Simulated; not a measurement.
# Band structure of PbO

Litharge (PbO), tetragonal, space group P4/nmm (No. 129); a = 3.990 Å and c = 5.010 Å. The plot shows bands taken from an LDA calculation by the program (a plane-wave cutoff of 420 eV and 8 × 8 × 6 k-points). Dots are the computed points. Zero is the top of the valence band.

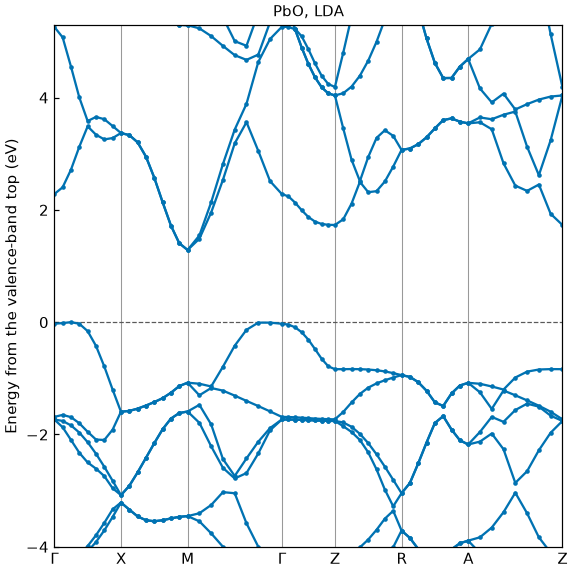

On the lines shown, the highest filled state is between Γ and X (about 25 % of the way from Γ), the lowest empty one at M. That makes an indirect gap of 1.29 eV. Vertical transitions start at 2.17 eV, between Γ and Z (about 38 % of the way from Γ). Another maximum, between Γ and M (about 25 % of the way from Γ), lies only 8 meV lower. Gaps from LDA tend to fall short of measured ones, often by a third or more. Spin–orbit coupling is left out; with Pb in the crystal it would split and shift some of these bands, gaps included.

Measured cost of the runs behind these results (LDA, PbO, 4 atoms, k-mesh 8×8×6, cutoff 420 eV), all on 4 threads of Intel Xeon Platinum 8375C at 2.90GHz (Ice Lake), shared host:

| run | dense mesh | wall time |
| --- | --- | --- |
| SCF | – | 1.8 s |
| SCF, dense-mesh levels and bands, from a saved state | 12×12×10 | 6.5 s |
